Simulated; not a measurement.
# Phonon-limited resistivity of Fe (Im-3m), part 3 of 5

Question: is the lattice of Fe (Im-3m) stable, and if so, what are its coupling constant and resistivity?

DFT PBE, scalar-relativistic, plane waves, PAW.

So far, resistivity at 300 K (μΩ cm): step 4 (electron–phonon run: q 2×2×2, k 8×8×8, scattering 12×12×12) 6.18. Also log mean phonon energy ħω_log, spin up (meV): step 4 23.2. The relaxed cell has a = 2.831 Å (conventional setting).

## (5) Electron–phonon run: q 3×3×3, k 12×12×12, scattering 16×16×16

The next rung changes the q mesh, which sets the reach of the force constants and couplings; the k mesh of the density and its response; the scattering mesh, which samples the Fermi surface.

input.yaml reads:

```yaml
crystal:
  lattice:
    - [-1.4157488348, 1.4157488348, 1.4157488348]
    - [1.4157488348, -1.4157488348, 1.4157488348]
    - [1.4157488348, 1.4157488348, -1.4157488348]
  atoms:
    - { symbol: Fe, position: [0.0, 0.0, 0.0], spin: 2.44 }
kpoints:
  mp_grid: { grid: [12, 12, 12] }
hamiltonian:
  xc: pbe
scf:
  occupations: { method: gaussian, width: 0.15 }
output:
  eigenvalues: true
  populations: true
magnetization:
  spin_polarized: true
phonons:
  method: dfpt
  qmesh: [3, 3, 3]
  temperatures: { t_max: 1000, t_step: 50 }
  qpath:
    path:
      - [[0.0, 0.0, 0.0], [0.5, -0.5, 0.5], [0.0, 0.0, 0.5], [0.0, 0.0, 0.0], [0.25, 0.25, 0.25], [0.5, -0.5, 0.5]]
      - [[0.25, 0.25, 0.25], [0.0, 0.0, 0.5]]
    npoints: 10
  electrical_resistivity:
    mesh: [16, 16, 16]
    temperatures: [20.0, 50.0, 80.0, 100.0, 150.0, 200.0, 273.0, 300.0, 400.0, 500.0, 600.0, 800.0]
```

Started as:

```console
$ dft run input.yaml --threads 4 --pin off --max-ram 10240MiB --backend cpu --events-out ev --progress --plain --runs-dir out
```

Numbers of over 12 decimals in the logs are rounded to 6 here.

The log of the run:

```text
[...]
Crystal: 1 atoms, lattice volume = 11.351 Å³
Basis set: ecut = 420 eV, 225 PW (Γ), exchange–correlation on 36×36×36 points (8 copies of the dense FFT grid, shifted against one another)
Bands: 14, of which v1, the nominal top of the filled ones, is band 8 counted from 1 (7 counted from 0)
Symmetry: 48 space group operations
[...]
k-points: 72 of 1728
[...]
Starting moments: Σ|m| = 2.44 μB on 1 of 1 site
[...]
SCF 1 converged in 9 iterations: F = -4480.491551 eV  dr2 = 9.25e-10
[...]
SCF iter   5: F=-4480.491551 eV  HF=-4480.491551 eV  |F-HF|=3.64e-12  |Δ(HF+E_count)|=  6.37e-12  Δρ=1.70e-7 (↑1.70e-7 ↓9.40e-8)  dr2=5.56e-12  dr2_m=2.61e-13  M=2.164 μB ∫|m|=2.285 μB  ethr=1.00e-12  ⟨swp⟩=3.0  Hψ=6637  notcnv=0
SCF 2 converged in 5 iterations: F = -4480.491551 eV  dr2 = 5.56e-12
[...]
SCF iter   5: F=-4480.491551 eV  HF=-4480.491551 eV  |F-HF|=5.46e-12  |Δ(HF+E_count)|=  6.37e-12  Δρ=1.71e-7 (↑1.71e-7 ↓9.43e-8)  dr2=5.59e-12  dr2_m=2.61e-13  M=2.164 μB ∫|m|=2.285 μB  ethr=1.00e-12  ⟨swp⟩=1.0  Hψ=4608  notcnv=0
SCF 3 converged in 5 iterations: F = -4480.491551 eV  dr2 = 5.59e-12
[...]
SCF converged after 5 iterations
Magnetization: 2.1638 μB (9.0819 up, 6.9181 down)
Absolute magnetization: 2.2847 μB (∫|ρ↑−ρ↓|, with the PAW one-centre terms)
[...]
Per-site moments (μB) at R_I (Å): [(2.213530, 1.011511)]
Free energy (F): -4480.491551 eV
[...]
Internal energy: -4480.480673 eV  (E = F + TS)
E sigma→0 (E₀):  -4480.486112 eV
Entropy (-TS):   -0.010878 eV (-10.878 meV/atom)
Fermi energy:    18.565529 eV
[...]
--- Band table (eV; the first three rows and the last of 144) ---
  k-point 0 ↑: bands = [... 4 lower, 10.0239, 16.2530, 16.2530, 16.2530, 17.4695, 17.4695, 42.9308, 42.9308, ... 2 higher]
  k-point 1 ↑: bands = [... 4 lower, 10.3120, 16.1743, 16.2442, 16.4078, 17.3946, 17.4760, 41.3677, 42.5570, ... 2 higher]
  k-point 2 ↑: bands = [... 4 lower, 11.1320, 15.9637, 16.1741, 16.8467, 17.2834, 17.4982, 38.0591, 41.2121, ... 2 higher]
  k-point 71 ↓: bands = [... 4 lower, 15.4846, 15.4846, 20.8697, 20.8697, 20.8697, 28.6467, 28.6467, 28.6467, ... 2 higher]
[...]
ASR residual: 1.373e-4 → 0.000e0 eV/Å²; symmetrization residual: 1.819e-12 eV/Å²
  ASR residual per site (eV/Å²): 1.37e-4
  Γ frequencies (cm⁻¹): 0.00 0.00 0.00
--- Phonons (arbitrary-q DFPT): 4 irreducible q on the 3×3×3 mesh ---
[...]
interpolated dispersion: 62 rows × 3 modes
[...]
--- Electrical resistivity: potentials and phonons of a 3×3×3 supercell ---
[...]
at the Fermi level of each mesh (of a tensor a third of its trace):
[...]
16×16×16     up              0.7425              5.5772    0.3868    0.3968          23.180
       16×16×16   down              0.2391              3.6713    0.2102    0.2313          26.368
          8×8×8     up              0.7413              5.4595    0.3912    0.3902          24.571
          8×8×8   down              0.3179              4.3273    0.2699    0.3157          27.963
          4×4×4     up              0.6685              4.7650    0.0781    0.1813          26.683
          4×4×4   down              0.3300              3.3318    0.2640    0.3052          29.522
  resistivity on the deck's mesh, µΩ·cm:
[...]
20.00     4.4433e-4              no     4.4433e-4     4.4433e-4     4.4433e-4       2.9610e-3         8.7371e-4
     50.00     7.1611e-2              no     7.1611e-2     7.1611e-2     7.1611e-2       1.4774e-1         8.5968e-2
     80.00     4.7116e-1              no     4.7116e-1     4.7116e-1     4.7116e-1       7.3633e-1         5.0518e-1
    100.00     9.4374e-1              no     9.4374e-1     9.4374e-1     9.4374e-1        1.3187e0         9.7153e-1
    150.00      2.4721e0             yes      2.4721e0      2.4721e0      2.4721e0        2.9901e0          2.4068e0
    200.00      4.0682e0              no      4.0682e0      4.0682e0      4.0682e0        4.6894e0          3.8832e0
    273.00      6.2754e0              no      6.2754e0      6.2754e0      6.2754e0        7.0886e0          5.9364e0
    300.00      7.0590e0              no      7.0590e0      7.0590e0      7.0590e0        7.9529e0          6.6687e0
    400.00      9.8571e0              no      9.8571e0      9.8571e0      9.8571e0        1.1075e1          9.2943e0
    500.00      1.2529e1              no      1.2529e1      1.2529e1      1.2529e1        1.4104e1          1.1812e1
    600.00      1.5094e1             yes      1.5094e1      1.5094e1      1.5094e1        1.7067e1          1.4234e1
    800.00      1.9901e1             yes      1.9901e1      1.9901e1      1.9901e1        2.2874e1          1.8791e1
[...]
vibrations of 27 cells: unjudged by the run; compare a larger repeat
[...]
--- Löwdin populations: 1 site ---
  site symbol       q [e]    m [muB]
     0     Fe     15.7761     2.2363
  spilling = 0.013991 (of n_electrons = 16.000000)
```

Wall time 1.8 min (4 threads of Arm Neoverse V1, shared host); peak memory 1.3 GiB.

Numbers from this step:

* magnetization: 2.164 μB
* absolute magnetization: 2.285 μB
* site moments: 2.214 μB
* zero point energy: 0.04269 eV/cell
* highest frequency, solved or plainly interpolated: 321.1 cm⁻¹
* Debye temperature (second moment): 439 K
* resistivity at 300 K: 7.059 μΩ cm
* resistivity times mean free path: 5.552, 5.552, 5.552 × 10⁻¹⁶ Ω m² (xx, yy, zz)
* coupling λ by branch: 0.168, 0.107, 0.0687 (branches by rank of frequency)
* coupling constant λ, spin up: 0.3868
* coupling constant λ, spin down: 0.2102
* log mean phonon energy ħω_log, spin up: 23.18 meV
* log mean phonon energy ħω_log, spin down: 26.37 meV
* density of states at the Fermi level, spin up: 0.7425 states/eV a spin and cell
* density of states at the Fermi level, spin down: 0.2391 states/eV a spin and cell
* transport coupling constant λ_tr, spin up: 0.3968, 0.3968, 0.3968 (xx, yy, zz)

One curve a spin channel. The Eliashberg function α²F by phonon energy:

```csv
phonon energy (meV),α²F up,α²F tr up,α²F down,α²F tr down
5,0.00186,5.2e-4,0.00270,8.7e-4
10,0.0170,0.00675,0.0079,0.0063
15,0.0605,0.0316,0.00872,0.00689
20,0.145,0.0972,0.0331,0.0299
25,0.343,0.339,0.157,0.150
30,0.224,0.336,0.127,0.130
35,0.0759,0.123,0.0473,0.0503
```

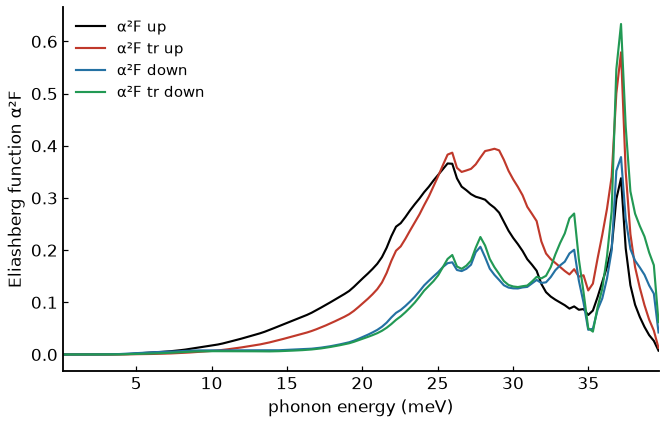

Eliashberg function α²F against phonon energy.

By its own test the run is not converged in the mesh. λ = 0.344 and 7.06 μΩ cm at 300 K, against 0.237 and 6.18 in the run with q 2×2×2, k 8×8×8, scattering 12×12×12 (+45.1 % and +14.3 %). By the run's own test λ of one spin channel moves by 28 % between its two finest scattering meshes.

## (6) Resistivity: q 4×4×4, k 16×16×16, scattering 20×20×20

The next rung changes the q mesh, which sets the reach of the force constants and couplings; the k mesh of the density and its response; the scattering mesh, which samples the Fermi surface.

input.yaml: that of step 5 with these lines changed.

```diff
@@ -8,3 +8,3 @@
 kpoints:
-  mp_grid: { grid: [12, 12, 12] }
+  mp_grid: { grid: [16, 16, 16] }
 hamiltonian:
@@ -20,3 +20,3 @@
   method: dfpt
-  qmesh: [3, 3, 3]
+  qmesh: [4, 4, 4]
   temperatures: { t_max: 1000, t_step: 50 }
@@ -28,3 +28,3 @@
   electrical_resistivity:
-    mesh: [16, 16, 16]
+    mesh: [20, 20, 20]
     temperatures: [20.0, 50.0, 80.0, 100.0, 150.0, 200.0, 273.0, 300.0, 400.0, 500.0, 600.0, 800.0]
```

The log of the run:

```text
[...]
Crystal: 1 atoms, lattice volume = 11.351 Å³
Basis set: ecut = 420 eV, 225 PW (Γ), exchange–correlation on 36×36×36 points (8 copies of the dense FFT grid, shifted against one another)
Bands: 14, of which v1, the nominal top of the filled ones, is band 8 counted from 1 (7 counted from 0)
Symmetry: 48 space group operations
[...]
k-points: 145 of 4096
[...]
Starting moments: Σ|m| = 2.44 μB on 1 of 1 site
[...]
SCF 1 converged in 9 iterations: F = -4480.488535 eV  dr2 = 6.01e-10
[...]
SCF iter   5: F=-4480.488535 eV  HF=-4480.488535 eV  |F-HF|=1.82e-12  |Δ(HF+E_count)|=  1.36e-11  Δρ=1.48e-7 (↑1.48e-7 ↓6.77e-8)  dr2=3.73e-12  dr2_m=1.95e-13  M=2.171 μB ∫|m|=2.283 μB  ethr=1.00e-12  ⟨swp⟩=3.0  Hψ=13443  notcnv=0
SCF 2 converged in 5 iterations: F = -4480.488535 eV  dr2 = 3.73e-12
[...]
SCF iter   5: F=-4480.488535 eV  HF=-4480.488535 eV  |F-HF|=1.82e-12  |Δ(HF+E_count)|=  1.36e-11  Δρ=1.48e-7 (↑1.48e-7 ↓6.81e-8)  dr2=3.72e-12  dr2_m=1.91e-13  M=2.171 μB ∫|m|=2.283 μB  ethr=1.00e-12  ⟨swp⟩=1.0  Hψ=9280  notcnv=0
SCF 3 converged in 5 iterations: F = -4480.488535 eV  dr2 = 3.72e-12
[...]
SCF converged after 5 iterations
Magnetization: 2.1709 μB (9.0855 up, 6.9145 down)
Absolute magnetization: 2.2833 μB (∫|ρ↑−ρ↓|, with the PAW one-centre terms)
[...]
Per-site moments (μB) at R_I (Å): [(2.215628, 1.011511)]
Free energy (F): -4480.488535 eV
[...]
Internal energy: -4480.475936 eV  (E = F + TS)
E sigma→0 (E₀):  -4480.482236 eV
Entropy (-TS):   -0.012599 eV (-12.599 meV/atom)
Fermi energy:    18.574911 eV
[...]
--- Band table (eV; the first three rows and the last of 290) ---
  k-point 0 ↑: bands = [... 4 lower, 10.0175, 16.2625, 16.2625, 16.2625, 17.4789, 17.4789, 42.9214, 42.9214, ... 2 higher]
  k-point 1 ↑: bands = [... 4 lower, 10.1804, 16.2176, 16.2587, 16.3502, 17.4341, 17.4825, 41.9894, 42.7249, ... 2 higher]
  k-point 2 ↑: bands = [... 4 lower, 10.6559, 16.0914, 16.2300, 16.6052, 17.3389, 17.4942, 39.8218, 41.9867, ... 2 higher]
  k-point 144 ↓: bands = [... 4 lower, 15.4941, 15.4941, 20.8805, 20.8805, 20.8805, 28.6529, 28.6529, 28.6529, ... 2 higher]
[...]
ASR residual: 1.043e-4 → 0.000e0 eV/Å²; symmetrization residual: 3.032e-12 eV/Å²
  ASR residual per site (eV/Å²): 1.04e-4
  Γ frequencies (cm⁻¹): 0.00 0.00 0.00
--- Phonons (arbitrary-q DFPT): 8 irreducible q on the 4×4×4 mesh ---
[...]
interpolated dispersion: 62 rows × 3 modes
[...]
--- Electrical resistivity: potentials and phonons of a 4×4×4 supercell ---
[...]
at the Fermi level of each mesh (of a tensor a third of its trace):
[...]
20×20×20     up              0.7426              5.5579    0.4046    0.4043          21.651
       20×20×20   down              0.2431              3.7067    0.2334    0.2576          26.122
       10×10×10     up              0.8710              5.6683    0.4729    0.4572          21.769
       10×10×10   down              0.2299              3.5290    0.2269    0.2420          26.024
          5×5×5     up              0.7535              5.8226    0.4536    0.4900          25.143
          5×5×5   down              0.2757              3.4967    0.2624    0.2936          28.570
  resistivity on the deck's mesh, µΩ·cm:
[...]
20.00     6.6331e-4              no     6.6331e-4     6.6331e-4     6.6331e-4       3.6352e-3         1.9226e-3
     50.00     8.4909e-2              no     8.4909e-2     8.4909e-2     8.4909e-2       1.7230e-1         1.0475e-1
     80.00     5.3645e-1              no     5.3645e-1     5.3645e-1     5.3645e-1       8.3010e-1         5.7881e-1
    100.00      1.0560e0              no      1.0560e0      1.0560e0      1.0560e0        1.4629e0          1.0912e0
    150.00      2.6901e0              no      2.6901e0      2.6901e0      2.6901e0        3.2427e0          2.6307e0
    200.00      4.3674e0              no      4.3674e0      4.3674e0      4.3674e0        5.0291e0          4.1924e0
    273.00      6.6733e0             yes      6.6733e0      6.6733e0      6.6733e0        7.5361e0          6.3536e0
    300.00      7.4906e0             yes      7.4906e0      7.4906e0      7.4906e0        8.4376e0          7.1234e0
    400.00      1.0408e1             yes      1.0408e1      1.0408e1      1.0408e1        1.1693e1          9.8816e0
    500.00      1.3198e1             yes      1.3198e1      1.3198e1      1.3198e1        1.4858e1          1.2530e1
    600.00      1.5879e1             yes      1.5879e1      1.5879e1      1.5879e1        1.7961e1          1.5082e1
    800.00      2.0897e1             yes      2.0897e1      2.0897e1      2.0897e1        2.4055e1          1.9881e1
[...]
vibrations of 64 cells: unjudged by the run; compare a larger repeat
[...]
--- Löwdin populations: 1 site ---
  site symbol       q [e]    m [muB]
     0     Fe     15.7796     2.2374
  spilling = 0.013773 (of n_electrons = 16.000000)
```

Elapsed: 5.1 min, on 4 threads; peak memory 3.2 GiB; 19 min of CPU time.

This step gave:

```yaml
magnetization: 2.171 μB
absolute_magnetization: 2.283 μB
site_moments: 2.216 μB
zero_point_energy: 0.04183 eV/cell
highest_frequency_solved_or_plainly_interpolated: 314.8 cm⁻¹
debye_temperature_second_moment: 430 K
resistivity_at_300_k: 7.491 μΩ cm
resistivity_times_mean_free_path: 5.469, 5.469, 5.469 × 10⁻¹⁶ Ω m² (xx, yy, zz)
coupling_lambda_by_branch: 0.169, 0.106, 0.0878 (branches by rank of frequency)
coupling_constant_lambda_spin_up: 0.4046
coupling_constant_lambda_spin_down: 0.2334
log_mean_phonon_energy_omega_log_spin_up: 21.65 meV
log_mean_phonon_energy_omega_log_spin_down: 26.12 meV
density_of_states_at_the_fermi_level_spin_up: 0.7426 states/eV a spin and cell
density_of_states_at_the_fermi_level_spin_down: 0.2431 states/eV a spin and cell
transport_coupling_constant_lambda_tr_spin_up: 0.4043, 0.4043, 0.4043 (xx, yy, zz)
```

Resistivity, by row:

```csv
T (K),ρ_xx (μΩ cm),ρ_yy,ρ_zz,"ρ by Ziman's lowest order, mean","ρ by relaxation times, mean",within 2 % of the coarser mesh
20,6.63e-4,6.63e-4,6.63e-4,0.003635,0.001923,no
50,0.08491,0.08491,0.08491,0.1723,0.1048,no
80,0.5365,0.5365,0.5365,0.8301,0.5788,no
100,1.056,1.056,1.056,1.463,1.091,no
150,2.69,2.69,2.69,3.243,2.631,no
200,4.367,4.367,4.367,5.029,4.192,no
273,6.673,6.673,6.673,7.536,6.354,yes
300,7.491,7.491,7.491,8.438,7.123,yes
400,10.41,10.41,10.41,11.69,9.882,yes
500,13.2,13.2,13.2,14.86,12.53,yes
600,15.88,15.88,15.88,17.96,15.08,yes
800,20.9,20.9,20.9,24.05,19.88,yes
```

By its own test the run is not converged in the mesh. λ = 0.362 and 7.49 μΩ cm at 300 K, against 0.344 and 7.06 in the run with q 3×3×3, k 12×12×12, scattering 16×16×16 (+5.4 % and +6.1 %). By the run's own test λ of one spin channel moves by 17 % between its two finest scattering meshes.

(Part 3 of 5 ends here.)

[Logs are printed without paths, hosts, clocks, repeated set-up lines and the standing remarks that a program may print on its own settings, such as how far it seeks lower states.]

[Hosts, paths, dates, database ids (printed as entryN), source tags and the programs' standing remarks are cut or masked in the printed files.]
